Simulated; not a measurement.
**TaGe2: one candidate of a structure search**

Where does this trial cell of TaGe2 go when cell and atoms are let free?

Method: DFT PBE, scalar-relativistic, plane waves, PAW.

1 further run of the same task is left out (it didn't finish).

## Step 1: The starting structure

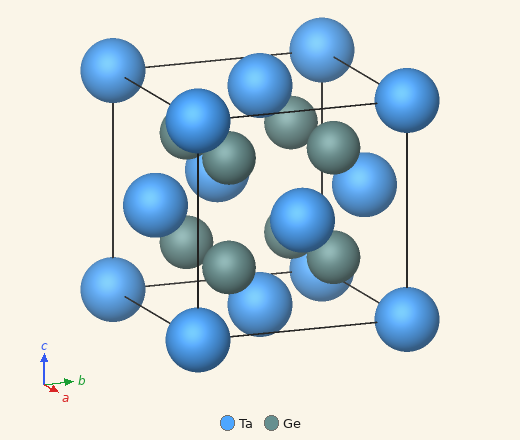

Start, viewed slightly off an axis; tantalum blue, germanium teal. Atoms on the faces are drawn again on the opposite ones. The cell drawn here is the conventional one.

Coordinates:

```cif
data_structure
_symmetry_space_group_name_H-M 'P 1'
_symmetry_Int_Tables_number 1
_cell_length_a 4.2282
_cell_length_b 4.2282
_cell_length_c 4.2282
_cell_angle_alpha 60.000
_cell_angle_beta 60.000
_cell_angle_gamma 60.000
_cell_volume 53.45
loop_
_atom_site_label
_atom_site_type_symbol
_atom_site_fract_x
_atom_site_fract_y
_atom_site_fract_z
_atom_site_occupancy
Ta1 Ta 0.00000 0.00000 0.00000 1
Ge1 Ge 0.25000 0.25000 0.25000 1
Ge2 Ge 0.75000 0.75000 0.75000 1
```

Recipe of the guess: species swapped into a database cell of Si2Ni (Fm-3m, No. 225), with Ge on the Si sites and Ta on the Ni sites. The dimensions are guesses.

## Step 2: Probe: one point on a coarse mesh

File input.yaml:

```yaml
crystal:
  lattice:
    - [0.0, 2.98977163, 2.98977163]
    - [2.98977163, 0.0, 2.98977163]
    - [2.98977163, 2.98977163, 0.0]
  atoms:
    - { symbol: Ta, position: [0.0, 0.0, 0.0] }
    - { symbol: Ge, position: [0.25, 0.25, 0.25] }
    - { symbol: Ge, position: [0.75, 0.75, 0.75] }
basis:
  ecutwfc: 420
kpoints:
  mp_grid: { grid: [6, 6, 6] }
hamiltonian:
  xc: pbe
scf:
  occupations: { method: gaussian, width: 0.1 }
  lower_state_search: "off"
output:
  forces: true
  stress: true
  eigenvalues: true
```

Command:

```sh
> dft run input.yaml --threads 1 --pin off --max-ram 2560MiB --backend cpu --events-out ev --progress --plain --runs-dir out
```

The log of the run, shortened:

```text
[...]
SCF converged after 6 iterations
Free energy (F): -18520.399351 eV
[...]
E sigma→0 (E₀):  -18520.392700 eV
Entropy (-TS):   -0.013303 eV (-4.434 meV/atom)
Fermi energy:    14.394222 eV
[...]
--- Forces (eV/Å), atoms counted from 1 ---
  atom   1  Ta    -0.00000000     0.00000000    -0.00000000
  atom   2  Ge    -0.00000000     0.00000000     0.00000000
  atom   3  Ge     0.00000000     0.00000000     0.00000000
[...]
--- Stress (GPa, compression-positive) ---
       19.858588      -0.000000       0.000000
        0.000000      19.858588      -0.000000
       -0.000000      -0.000000      19.858588
  P = ⅓ Tr σ = 19.8586 GPa (198.586 kbar)
--- Band table (eV; the first three rows and the last of 16) ---
  k-point 0: bands = ["-53.4514", "-20.1127", "-20.1127", "-20.1127", "-10.1494", "-10.1494", "-10.0953", "-10.0953", "-10.0953", "-10.0611", "-10.0611", "-10.0611", "-9.9917", "-9.9917", "1.7121", "9.9879", "9.9879", "9.9879", "10.1898", "14.1946", "14.1946", "17.9528", "17.9528", [...]
[...]
```

It took 0.53 s on 1 thread of AMD EPYC 9R45 (Zen 5), shared host; peak memory 0.35 GiB.

Read-out: pressure 19.9 GPa, largest force 0.00 eV/Å, gap on this mesh none (metal). A cheap, loose relaxation comes first.

## Step 3: Coarse relaxation

Changes to input.yaml since step 2:

```diff
@@ -22 +22,6 @@
   eigenvalues: true
+relax:
+  adjacent_minimum: "off"
+  f_tol: 0.04
+  max_steps: 70
+  cell: { stress_tol: 0.4 }
```

Command:

```sh
> dft run input.yaml --threads 1 --pin off --max-ram 2560MiB --backend cpu --events-out ev --progress --plain --runs-dir out
```

The log of the run:

```text
Warning: RAYON_NUM_THREADS=1 ignored (pool sized by the plan → 1); use --threads N
Engine: dft, x86_64-unknown-linux-gnu
Pseudopotentials: kind: paw
Pseudopotential: Ta, paw, valence charge 13, recommended cutoff 420 eV (normal), Ta.paw
Pseudopotential: Ge, paw, valence charge 14, recommended cutoff 420 eV (normal), Ge.paw
Functional definition: PBE
  parameter kappa = 0.804
  parameter beta = 0.06672455060314922
  exchange = pbe_x(kappa = kappa, mu = beta*pi^2/3)
  correlation = pbe_c(beta = beta)
Crystal: 3 atoms, lattice volume = 53.450 Å³
Basis set: ecut = 420 eV, 1037 PW (Γ), exchange–correlation on 60×60×60 points (8 copies of the dense FFT grid, shifted against one another)
Bands: 25, of which v1, the nominal top of the filled ones, is band 21 counted from 1 (20 counted from 0)
Symmetry: 48 space group operations
Space group: Fm-3m (ITA 225), of the structure as read, at distance tolerance 3.8e-5 Å
k-points: 16 of 216
Non-local potential: Ta, projectors of the file, l = 0: 3, l = 1: 2, l = 2: 2, l = 3: 1
Non-local potential: Ge, projectors of the file, l = 0: 2, l = 1: 2, l = 2: 3, l = 3: 1
PAW form: soft (Blöchl's): semilocal exchange-correlation on the pseudo side does not see the compensation charge
PAW one-centre angular grid: Ta, 590 points (default); XC on 64 Gauss nodes
PAW one-centre angular grid: Ge, 590 points (default); XC on 64 Gauss nodes
Initial density: superposition of atomic densities (neutral atoms: chi_scale 0, normalization atom), corrected by the library's trained network
Initial wavefunctions: pseudopotential atomic-orbital guess
Functional: x = pbe(κ = 0.804, μ = 0.2195149727645171), c = pbe(β = 0.06672455060314922)
SCF iter   1: F=—  HF=-18520.402026 eV  |F-HF|=—  |Δ(HF+E_count)|=         —  Δρ=6.64e-3  dr2=2.37e-2  ethr=1.77e-3  ⟨swp⟩=5.6  Hψ=1826  notcnv=0
preconditioner: auto → LDOS  [metal: Δε(μ)=0.034 eV  Ē_g=19.047 eV  σ=0.100 eV  W_gap=0.18  n_scr=14 (ndim 8)  ℏωp=29.2 eV  f_vac=0.023  D(μ)=3.01/eV (n_scr^D=26)  β→1.0]
SCF iter   2: F=—  HF=-18520.399066 eV  |F-HF|=—  |Δ(HF+E_count)|=   2.96e-3  Δρ=1.12e-3  dr2=3.73e-4  ethr=5.77e-5  ⟨swp⟩=1.6  Hψ=543  notcnv=0
SCF iter   3: F=—  HF=-18520.399352 eV  |F-HF|=—  |Δ(HF+E_count)|=   2.86e-4  Δρ=2.42e-4  dr2=5.09e-5  ethr=9.10e-7  ⟨swp⟩=2.0  Hψ=509  notcnv=0
SCF iter   4: F=—  HF=-18520.399351 eV  |F-HF|=—  |Δ(HF+E_count)|=   1.04e-6  Δρ=1.12e-4  dr2=6.42e-6  ethr=1.24e-7  ⟨swp⟩=2.1  Hψ=672  notcnv=0
SCF iter   5: F=—  HF=-18520.399351 eV  |F-HF|=—  |Δ(HF+E_count)|=   4.16e-7  Δρ=2.72e-5  dr2=5.25e-7  ethr=1.56e-8  ⟨swp⟩=2.2  Hψ=535  notcnv=0
SCF iter   6: F=-18520.399351 eV  HF=-18520.399351 eV  |F-HF|=2.87e-8  |Δ(HF+E_count)|=   1.37e-8  Δρ=5.95e-6  dr2=1.68e-8  ethr=2.44e-10  ⟨swp⟩=6.1  Hψ=1671  notcnv=0
SCF 1 converged in 6 iterations: F = -18520.399351 eV  dr2 = 1.68e-8
relax step   1: F+E_penalty+E_count = -18520.39935145 eV  Δ(F+E_penalty+E_count) = +0.000e0 eV  max|allowed force component| = 1.542e-17 eV/Å  Δτ_max = 0.0000 Å  P = +19.859 GPa  Ω = 53.450 Å³  (6 SCF iters, dr2 threshold 1.00e-7 eV, accepted)
Crystal: 3 atoms, lattice volume = 61.654 Å³
Basis set: ecut = 420 eV, 1243 PW (Γ), exchange–correlation on 60×60×60 points (8 copies of the dense FFT grid, shifted against one another)
Initial density: handed on by an earlier stage of this run
Initial wavefunctions: those handed on with the density
iter 1 solved again at ethr=6.41e-4 eV; its pass at ethr=3.10e-3 eV (dr2=2.63e-1 eV) is discarded
SCF iter   1: F=—  HF=-18520.905663 eV  |F-HF|=—  |Δ(HF+E_count)|=         —  Δρ=1.31e-2  dr2=2.57e-1  ethr=6.41e-4  ⟨swp⟩=1.0  Hψ=1999  notcnv=0
preconditioner: auto → LDOS  [metal: Δε(μ)=0.096 eV  Ē_g=18.740 eV  σ=0.100 eV  W_gap=0.43  n_scr=14 (ndim 8)  ℏωp=27.2 eV  f_vac=0.047  D(μ)=1.89/eV (n_scr^D=14)  β→1.0]
SCF iter   2: F=—  HF=-18520.852429 eV  |F-HF|=—  |Δ(HF+E_count)|=   5.32e-2  Δρ=4.40e-3  dr2=1.22e-2  ethr=6.26e-4  ⟨swp⟩=2.1  Hψ=569  notcnv=0
SCF iter   3: F=—  HF=-18520.854377 eV  |F-HF|=—  |Δ(HF+E_count)|=   1.95e-3  Δρ=1.62e-3  dr2=2.08e-3  ethr=2.99e-5  ⟨swp⟩=2.0  Hψ=723  notcnv=0
SCF iter   4: F=—  HF=-18520.853482 eV  |F-HF|=—  |Δ(HF+E_count)|=   8.95e-4  Δρ=5.07e-4  dr2=2.32e-4  ethr=5.08e-6  ⟨swp⟩=2.0  Hψ=665  notcnv=0
SCF iter   5: F=—  HF=-18520.853403 eV  |F-HF|=—  |Δ(HF+E_count)|=   7.88e-5  Δρ=9.72e-5  dr2=5.32e-6  ethr=5.66e-7  ⟨swp⟩=2.0  Hψ=667  notcnv=0
SCF iter   6: F=—  HF=-18520.853403 eV  |F-HF|=—  |Δ(HF+E_count)|=   1.48e-7  Δρ=2.32e-5  dr2=3.26e-7  ethr=1.30e-8  ⟨swp⟩=2.0  Hψ=672  notcnv=0
SCF iter   7: F=-18520.853403 eV  HF=-18520.853403 eV  |F-HF|=1.22e-9  |Δ(HF+E_count)|=   2.45e-8  Δρ=2.37e-6  dr2=2.97e-9  ethr=7.32e-10  ⟨swp⟩=5.0  Hψ=1668  notcnv=0
SCF 2 converged in 7 iterations: F = -18520.853403 eV  dr2 = 2.97e-9
relax step   2: F+E_penalty+E_count = -18520.85340294 eV  Δ(F+E_penalty+E_count) = -4.541e-1 eV  max|allowed force component| = 2.560e-16 eV/Å  Δτ_max = 0.0000 Å  P = +0.106 GPa  Ω = 61.654 Å³  energy of the carried Pulay correction = -2.376e-3 eV  (7 SCF iters, dr2 threshold 3.00e-7 eV, accepted)
Initial wavefunctions: pseudopotential atomic-orbital guess (no wavefunctions were taken with the density)
iter 1 solved again at ethr=4.68e-7 eV; its pass at ethr=3.10e-3 eV (dr2=1.92e-4 eV) is discarded
SCF iter   1: F=—  HF=-18520.822252 eV  |F-HF|=—  |Δ(HF+E_count)|=         —  Δρ=2.87e-3  dr2=1.66e-4  ethr=4.68e-7  ⟨swp⟩=2.2  Hψ=2673  notcnv=0
preconditioner: auto → LDOS  [metal: Δε(μ)=0.109 eV  Ē_g=18.484 eV  σ=0.100 eV  W_gap=0.49  n_scr=14 (ndim 8)  ℏωp=27.2 eV  f_vac=0.033  D(μ)=1.89/eV (n_scr^D=14)  β→1.0]
SCF iter   2: F=—  HF=-18520.857142 eV  |F-HF|=—  |Δ(HF+E_count)|=   3.49e-2  Δρ=1.73e-4  dr2=4.45e-5  ethr=4.06e-7  ⟨swp⟩=2.6  Hψ=534  notcnv=0
SCF iter   3: F=—  HF=-18520.857118 eV  |F-HF|=—  |Δ(HF+E_count)|=   2.41e-5  Δρ=9.59e-5  dr2=5.72e-6  ethr=1.09e-7  ⟨swp⟩=2.0  Hψ=667  notcnv=0
SCF iter   4: F=—  HF=-18520.857134 eV  |F-HF|=—  |Δ(HF+E_count)|=   1.53e-5  Δρ=5.91e-5  dr2=1.92e-6  ethr=1.40e-8  ⟨swp⟩=2.0  Hψ=665  notcnv=0
SCF iter   5: F=—  HF=-18520.857132 eV  |F-HF|=—  |Δ(HF+E_count)|=   1.48e-6  Δρ=8.04e-6  dr2=3.35e-8  ethr=4.69e-9  ⟨swp⟩=2.0  Hψ=665  notcnv=0
SCF iter   6: F=-18520.857132 eV  HF=-18520.857132 eV  |F-HF|=7.20e-10  |Δ(HF+E_count)|=   1.07e-7  Δρ=1.17e-6  dr2=6.66e-10  ethr=4.68e-12  ⟨swp⟩=3.1  Hψ=1619  notcnv=0
SCF 3 converged in 6 iterations: F = -18520.857132 eV  dr2 = 6.66e-10
relax step   3: F+E_penalty+E_count = -18520.85713226 eV  Δ(F+E_penalty+E_count) = -3.729e-3 eV  max|allowed force component| = 2.220e-16 eV/Å  Δτ_max = 0.0000 Å  P = +0.187 GPa  Ω = 61.654 Å³  stress off target by 1.87e-1 GPa  SCF on the basis re-selected at this cell (its energy is not comparable with the rows above)  (6 SCF iters)
basis re-selected at this cell: Δ(F+E_penalty+E_count) = -3.729e-3 eV, ΔP = +0.081 GPa vs the last step (what re-selecting the basis moved, of the pressure what is left beyond the Pulay correction that the steps carried, after the strain that the cell walked since its last selection, with what the two solves' SCF thresholds leave and, on support functions, any second-order correction that the steps lacked; it is no measure of the basis error at this ecutwfc). This SCF's stress stands 1.87e-1 GPa from its target on what of the cell is left free (relax.cell.stress_tol is 4.00e-1 GPa) and its largest allowed force component is 2.22e-16 eV/Å (relax.f_tol is 4.00e-2 eV/Å): within both
SCF converged after 6 iterations
Free energy (F): -18520.857132 eV
Harris-Foulkes:  -18520.857132 eV  (|F-HF|=7.20e-10)
Internal energy: -18520.847724 eV  (E = F + TS)
E sigma→0 (E₀):  -18520.852428 eV
Entropy (-TS):   -0.009408 eV (-3.136 meV/atom)
Fermi energy:    11.891519 eV
--- Per-component energies (eV) ---
  E_band       = -396.645754
  E_kinetic    = 587.480691
  E_local      = -5316.105701  (includes V_loc(G=0)·N_el)
  E_nonlocal   = 850.134147
  E_hartree    = 2274.499683
  E_xc         = -368.774142
  E_vxc        = -332.165074  (∫ρ·V_xc dr)
  E_paw        = -12434.314920  (= ΣΔE_a)
  E_vpaw       = -734.989958  (= ΣTr[D̂ρ^β])
  E_aug_tail   = 0.000690  (compensation charges beyond the density's cutoff)
  E_ewald      = -4113.768173
  E_smearing   = -0.009408  (= −TS)
  E_closure    = 0.000000  (closes the sum)
  Σ components = -18520.857132   (vs F -18520.857132, Δ=0.00e0)
--- Forces (eV/Å), atoms counted from 1 ---
  atom   1  Ta     0.00000000    -0.00000000     0.00000000
  atom   2  Ge    -0.00000000     0.00000000     0.00000000
  atom   3  Ge    -0.00000000    -0.00000000     0.00000000
  max |Σ_I F_I| component: 5.55e-17 eV/Å
--- Stress (GPa, compression-positive) ---
        0.187016      -0.000000      -0.000000
       -0.000000       0.187016      -0.000000
       -0.000000      -0.000000       0.187016
  P = ⅓ Tr σ = 0.1870 GPa (1.870 kbar)
--- Band table (eV; the first three rows and the last of 16) ---
  k-point 0: bands = ["-56.2272", "-22.7670", "-22.7670", "-22.7670", "-12.3876", "-12.3876", "-12.3611", "-12.3611", "-12.3611", "-12.3348", "-12.3348", "-12.3348", "-12.2886", "-12.2886", "0.3323", "7.3202", "8.2392", "8.2392", "8.2392", "11.9617", "11.9617", "15.1732", "15.1732", "15.1732", "16.9319"]
  k-point 1: bands = ["-56.2271", "-22.7709", "-22.7675", "-22.7675", "-12.3808", "-12.3808", "-12.3640", "-12.3599", "-12.3599", "-12.3366", "-12.3366", "-12.3348", "-12.2953", "-12.2953", "0.6607", "5.8630", "8.4349", "8.4349", "9.9972", "11.5955", "11.5955", "13.5109", "14.9439", "14.9439", "15.5510"]
  k-point 2: bands = ["-56.2270", "-22.7786", "-22.7686", "-22.7686", "-12.3638", "-12.3625", "-12.3625", "-12.3567", "-12.3567", "-12.3409", "-12.3408", "-12.3408", "-12.3133", "-12.3133", "1.5573", "4.3880", "8.8342", "8.8342", "11.0819", "11.3439", "11.3439", "11.7926", "13.5778", "13.5778", "15.3839"]
  k-point 15: bands = ["-56.2269", "-22.7802", "-22.7747", "-22.7720", "-12.3725", "-12.3713", "-12.3585", "-12.3533", "-12.3517", "-12.3486", "-12.3476", "-12.3366", "-12.3183", "-12.3013", "3.3351", "3.8088", "6.5547", "8.0411", "9.9783", "11.1070", "11.5296", "12.3676", "13.2883", "16.1011", "17.1830"]
--- Relaxed structure (2 steps of the walk, 2 accepted, 1 SCFs on fresh bases) ---
  F+E_penalty+E_count = -18520.85713226 eV   max|allowed force component| = 2.220e-16 eV/Å   (the final SCF, on the basis selected at the relaxed cell)
  cell:  # Å, volume = 61.6538 Å³
    - [2.810416136893974e-34, 3.1355229969624996, 3.1355229969624996]
    - [3.1355229969625, -7.961518801399358e-34, 3.1355229969624996]
    - [3.1355229969625, 3.1355229969624996, 4.020566994706676e-34]
  atoms:
    - { symbol: Ta, position: [1.3363823550460978e-51, 6.7101346647114e-36, -1.3363823550460978e-51] }
    - { symbol: Ge, position: [0.2500000000000001, 0.24999999999999997, 0.24999999999999994] }
    - { symbol: Ge, position: [0.7500000000000003, 0.7499999999999999, 0.7499999999999999] }
```

It took 1.9 s on 1 thread of AMD EPYC 9R45 (Zen 5), shared host; peak memory 0.38 GiB.

Relaxation path:

```
step  E - E(step 1) (eV/cell)  largest force component (eV/Å)  pressure (GPa)  volume (Å³)
   1                   0.0000                          0.0000           19.86        53.45
   2                  -0.4541                          0.0000            0.11        61.65
   3                  -0.4578                          0.0000            0.19        61.65
```

Step 1 is the start. Step 3 repeats the geometry before it on a plane-wave basis chosen anew for that cell, so its energy need not be comparable with the rows above.

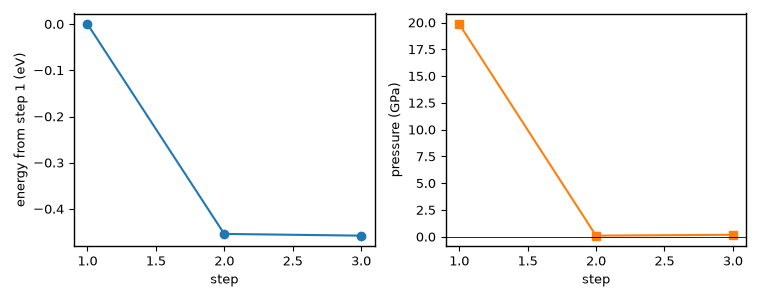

Energy and pressure along the relaxation.

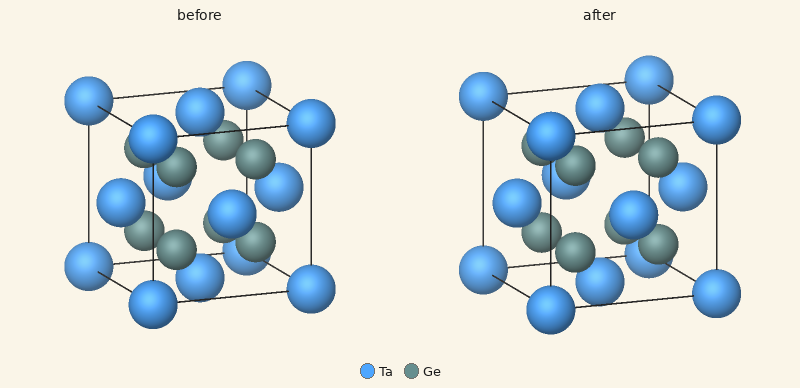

Before and after, at one scale.

Lengths and angles in the start's conventional setting:

|  | before | after | change |
| --- | --- | --- | --- |
| a (Å) | 5.980 | 6.271 | +4.9 % |
| b (Å) | 5.980 | 6.271 | +4.9 % |
| c (Å) | 5.980 | 6.271 | +4.9 % |
| volume (Å³/atom) | 17.82 | 20.55 | +15.3 % |
| shortest distance (Å) | 2.589 | 2.715 | +4.9 % |
| space group (0.01 Å) | Fm-3m | Fm-3m | same |

The run keeps the 48 symmetry operations of the start, so it could not have lowered the symmetry.

(Continued in part 2 of 2.)
